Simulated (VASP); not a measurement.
**MgF2: NMR shieldings**

Aim: NMR shielding tensors and field gradients of MgF2. The cell has space group Pa-3. The start is a cell from a database of measured crystal structures.

Method: LDA; plane waves and PAW (Mg, F), in the first sound run; inputs show where later runs differ, in VASP 6.6.1.

## 1. The starting structure

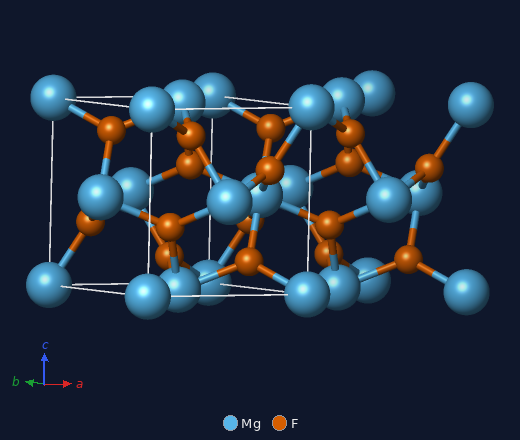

The starting structure, seen slightly off an axis (magnesium blue, fluorine orange). 2×1×1 cells are drawn. Bonds to atoms that aren't drawn are left out. Some periodic images of atoms are drawn too.

## 2. Ground state

A ground-state run shows first whether the cell has a gap, which the response steps need; its size sets how fine their mesh has to be.

File INCAR:

```
SYSTEM = MgF2
PREC = Accurate
ENCUT = 520
EDIFF = 1E-07
NELM = 100
ISMEAR = 0
SIGMA = 0.01
LREAL = .FALSE.
ALGO = Normal
GGA = CA
NBANDS = 44
LORBIT = 11
LWAVE = .FALSE.
LCHARG = .FALSE.
KPAR = 4
```

File POSCAR:

```
MgF2
1.0
    4.7615000000      0.0000000000      0.0000000000
    0.0000000000      4.7615000000      0.0000000000
    0.0000000000      0.0000000000      4.7615000000
Mg F
4 8
Direct
    0.0000000000      0.5000000000      0.5000000000
    0.5000000000      0.5000000000      0.0000000000
    0.5000000000      0.0000000000      0.5000000000
    0.0000000000      0.0000000000      0.0000000000
    0.3451000000      0.1549000000      0.8451000000
    0.1549000000      0.8451000000      0.3451000000
    0.8451000000      0.3451000000      0.1549000000
    0.6549000000      0.6549000000      0.6549000000
    0.6549000000      0.8451000000      0.1549000000
    0.8451000000      0.1549000000      0.6549000000
    0.1549000000      0.6549000000      0.8451000000
    0.3451000000      0.3451000000      0.3451000000
```

File KPOINTS:

```
Automatic mesh
0
Gamma
4 4 4
0 0 0
```

Potentials, in the order of the species: Mg and F (PBE family, release 64).

Launch:

```bash
$ mpirun -np 4 vasp_std
```

The program printed:

```text
[banner, memory and clock lines left out]
running    4 mpi-ranks, on    1 nodes
 distrk:  each k-point on    1 cores,    4 groups
 distr:  one band on    1 cores,    1 groups

 POSCAR found type information on POSCAR MgF
 POSCAR found :  2 types and      12 ions
|                                                                             |
|               ----> ADVICE to this user running VASP <----                  |
|                                                                             |
|     You enforced a specific xc type in the INCAR file but a different       |
|     [... a line on the potential file left out ...]
|     I HOPE YOU KNOW WHAT YOU ARE DOING!                                     |
|                                                                             |

 LDA part: xc-table for (Slater(with rela. corr.)+CA(PZ))
 , standard interpolation
 POSCAR, INCAR and KPOINTS ok, starting setup
 FFT: planning ... GRIDC
 FFT: planning ... GRID_SOFT
 FFT: planning ... GRID
 WAVECAR not read
 entering main loop
       N       E                     dE             d eps       ncg     rms          rms(c)
DAV:   1     0.348603822811E+03    0.34860E+03   -0.36707E+04  1024   0.141E+03
DAV:   2    -0.575026176564E+02   -0.40611E+03   -0.39981E+03  1180   0.327E+02
DAV:   3    -0.731874913430E+02   -0.15685E+02   -0.15641E+02  1188   0.625E+01
DAV:   4    -0.732765462948E+02   -0.89055E-01   -0.89022E-01  1160   0.537E+00
DAV:   5    -0.732769722832E+02   -0.42599E-03   -0.42595E-03  1124   0.370E-01    0.123E+01
DAV:   6    -0.691534107162E+02    0.41236E+01   -0.13723E+01  1132   0.200E+01    0.385E+00
DAV:   7    -0.690608322160E+02    0.92579E-01   -0.21073E-01  1048   0.223E+00    0.246E+00
DAV:   8    -0.690135421811E+02    0.47290E-01   -0.55366E-02  1160   0.191E+00    0.281E-01
DAV:   9    -0.690127595690E+02    0.78261E-03   -0.48024E-03  1156   0.398E-01    0.816E-02
DAV:  10    -0.690127886397E+02   -0.29071E-04   -0.15470E-04  1076   0.774E-02    0.535E-03
DAV:  11    -0.690127887971E+02   -0.15733E-06   -0.22114E-06  1188   0.806E-03    0.246E-03
DAV:  12    -0.690127888122E+02   -0.15091E-07   -0.22052E-08   764   0.963E-04
   1 F= -.69012789E+02 E0= -.69012789E+02  d E =-.508001E-42
```

Run time: 12 s. Hardware: 4 MPI ranks of Intel Xeon Platinum 8259CL at 2.50GHz (Skylake/Cascade Lake), shared host; peak memory 0.76 GiB; 44 s of CPU time.

Lines that name or quote the potential files are left out of all logs, and their timing lines are given in words.

OUTCAR, selected parts (step 2):

```text
ion  position               nearest neighbor table
   1  0.000  0.500  0.500-   6 1.95   7 1.95   8 1.95  10 1.95  11 1.95  12 1.95   2 3.37   3 3.37
                             4 3.37   2 3.37   4 3.37   3 3.37   4 3.37   4 3.37   2 3.37   3 3.37
   2  0.500  0.500  0.000-   5 1.95   7 1.95   8 1.95   9 1.95  11 1.95  12 1.95   1 3.37   3 3.37
                             4 3.37   1 3.37   3 3.37   3 3.37   4 3.37   3 3.37   1 3.37   4 3.37
   3  0.500  0.000  0.500-   5 1.95   6 1.95   8 1.95   9 1.95  10 1.95  12 1.95   1 3.37   2 3.37
                             4 3.37   2 3.37   4 3.37   1 3.37   2 3.37   2 3.37   1 3.37   4 3.37
   4  0.000  0.000  0.000-   5 1.95   6 1.95   7 1.95   9 1.95  10 1.95  11 1.95   1 3.37   2 3.37
                             3 3.37   1 3.37   3 3.37   1 3.37   2 3.37   1 3.37   2 3.37   3 3.37
   5  0.345  0.155  0.845-   2 1.95   3 1.95   4 1.95
   6  0.155  0.845  0.345-   1 1.95   3 1.95   4 1.95
   7  0.845  0.345  0.155-   1 1.95   2 1.95   4 1.95
   8  0.655  0.655  0.655-   1 1.95   2 1.95   3 1.95
   9  0.655  0.845  0.155-   2 1.95   3 1.95   4 1.95
  10  0.845  0.155  0.655-   1 1.95   3 1.95   4 1.95
  11  0.155  0.655  0.845-   1 1.95   2 1.95   4 1.95
  12  0.345  0.345  0.345-   1 1.95   2 1.95   3 1.95

  LATTYP: Found a simple cubic cell.
 ALAT       =     4.7615000000

 Subroutine GETGRP returns: Found 24 space group operations
 (whereof  6 operations were pure point group operations)

The static configuration has the point symmetry S_6 .
 The point group associated with its full space group is T_h .

 Found     11 irreducible k-points:

   k-points           NKPTS =     11   k-points in BZ     NKDIM =     11   number of bands    NBANDS=     44

   dimension x,y,z NGX =    36 NGY =   36 NGZ =   36
   dimension x,y,z NGXF=    72 NGYF=   72 NGZF=   72

   ENCUT  =  520.0 eV  38.22 Ry    6.18 a.u.   8.85  8.85  8.85*2*pi/ulx,y,z

   NELECT =      64.0000    total number of electrons

 k-points in reciprocal lattice and weights: Automatic mesh
   0.00000000  0.00000000  0.00000000       0.016
   0.25000000  0.00000000  0.00000000       0.094
   0.50000000  0.00000000  0.00000000       0.047
   0.25000000  0.25000000  0.00000000       0.188
   0.50000000  0.25000000  0.00000000       0.094
  -0.25000000  0.50000000  0.00000000       0.094
   0.50000000  0.50000000  0.00000000       0.047
   0.25000000  0.25000000  0.25000000       0.125
   0.50000000  0.25000000  0.25000000       0.188
   0.50000000  0.50000000  0.25000000       0.094
   0.50000000  0.50000000  0.50000000       0.016

 average (electrostatic) potential at core
       1 -35.6309       2 -35.6309       3 -35.6309       4 -35.6309       5 -75.8429
       6 -75.8429       7 -75.8429       8 -75.8429       9 -75.8429      10 -75.8429
      11 -75.8429      12 -75.8429

 E-fermi :   0.0981

 k-point     1 :       0.0000    0.0000    0.0000
  band No.  band energies     occupation
    ...
     28      -1.0406      2.00000
     29      -0.5297      2.00000
     30       0.0037      2.00000
     31       0.0037      2.00000
     32       0.0037      2.00000
     33       7.6083      0.00000
     34      13.2803      0.00000
     35      13.2803      0.00000
     36      13.2803      0.00000
     37      14.5345      0.00000
    ...

 k-point     2 :       0.2500    0.0000    0.0000
  band No.  band energies     occupation
    ...
     28      -0.7110      2.00000
     29      -0.6763      2.00000
     30      -0.1432      2.00000
     31      -0.0932      2.00000
     32      -0.0271      2.00000
     33       8.3464      0.00000
     34      11.8866      0.00000
     35      13.2458      0.00000
     36      13.6348      0.00000
     37      14.3470      0.00000
    ...

 k-point     3 :       0.5000    0.0000    0.0000
  band No.  band energies     occupation
    ...
     28      -0.9206      2.00000
     29      -0.3435      2.00000
     30      -0.3435      2.00000
     31      -0.1013      2.00000
     32      -0.1013      2.00000
     33      10.0004      0.00000
     34      10.0004      0.00000
     35      13.6320      0.00000
     36      13.6320      0.00000
     37      14.2186      0.00000
    ...

  Total        6.0475401      6.0475401      6.0475401     -0.0000000      0.0000000      0.0000000
  in kB       89.7548605     89.7548605     89.7548605     -0.0000000      0.0000000      0.0000000
  external PRESSURE =      89.7548605 kB  Pullay stress =       0.0000000 kB

  energy-cutoff  :      520.00
  volume of cell :      107.95
      direct lattice vectors                 reciprocal lattice vectors
     4.761500000  0.000000000  0.000000000     0.210017852  0.000000000  0.000000000
     0.000000000  4.761500000  0.000000000     0.000000000  0.210017852  0.000000000
     0.000000000  0.000000000  4.761500000     0.000000000  0.000000000  0.210017852

 POSITION                                       TOTAL-FORCE (eV/Angst)
 -----------------------------------------------------------------------------------
      0.00000      2.38075      2.38075        -0.000000      0.000000     -0.000000
      2.38075      2.38075      0.00000        -0.000000      0.000000     -0.000000
      2.38075      0.00000      2.38075        -0.000000      0.000000     -0.000000
      0.00000      0.00000      0.00000        -0.000000      0.000000     -0.000000
      1.64319      0.73756      4.02394        -0.026974      0.026974     -0.026974
      0.73756      4.02394      1.64319         0.026974     -0.026974     -0.026974
      4.02394      1.64319      0.73756        -0.026974     -0.026974      0.026974
      3.11831      3.11831      3.11831         0.026974      0.026974      0.026974
      3.11831      4.02394      0.73756         0.026974     -0.026974      0.026974
      4.02394      0.73756      3.11831        -0.026974      0.026974      0.026974
      0.73756      3.11831      4.02394         0.026974      0.026974     -0.026974
      1.64319      1.64319      1.64319        -0.026974     -0.026974     -0.026974
 -----------------------------------------------------------------------------------
    total drift:                                0.000000     -0.000000      0.000000

  FREE ENERGIE OF THE ION-ELECTRON SYSTEM (eV)
  ---------------------------------------------------
  free  energy   TOTEN  =       -69.0127888122 eV

  energy  without entropy=      -69.0127888122  energy(sigma->0) =      -69.01278881

 total charge
# of ion       s       p       d       tot
------------------------------------------
    1        0.141   0.188   0.096   0.425
    2        0.141   0.188   0.096   0.425
    3        0.141   0.188   0.096   0.425
    4        0.141   0.188   0.096   0.425
    5        1.725   4.431   0.000   6.155
    6        1.725   4.431   0.000   6.155
    7        1.725   4.431   0.000   6.155
    8        1.725   4.431   0.000   6.155
    9        1.725   4.431   0.000   6.155
   10        1.725   4.431   0.000   6.155
   11        1.725   4.431   0.000   6.155
   12        1.725   4.431   0.000   6.155
--------------------------------------------------
tot         14.363  36.197   0.385  50.945

[... 3 further parts left out ...]
```

The gap is read on the k-mesh alone, so it is an upper bound where the band edges lie off the mesh. The PAW data sets were made with PBE, though LDA sets exist; this is a small mismatch.

A gap read on the k-mesh alone can miss the band edges.

Numbers from this step:

```
free energy (TOTEN)            : -69.0128 eV
Fermi energy                   : 0.0981 eV
pressure                       : 8.975 GPa
gap on the k-mesh              : 7.605 eV
least direct gap on the k-mesh : 7.605 eV
```

The cell has a gap of 7.60 eV on this mesh and a pressure of +9.0 GPa, which holds the misfit of the given cell and coordinates with this functional, and any error of cutoff, mesh and data sets.

(Continued in part 2 of 3.)

[Lines on the potential files, build, host, timing and source positions are cut from VASP's logs without a mark.]

[Logs are printed without paths, hosts, clocks, repeated set-up lines and the standing remarks that a program may print on its own settings, such as how far it seeks lower states.]

[Hosts, paths, dates, database ids (printed as entryN), source tags and the programs' standing remarks are cut or masked in the printed files.]
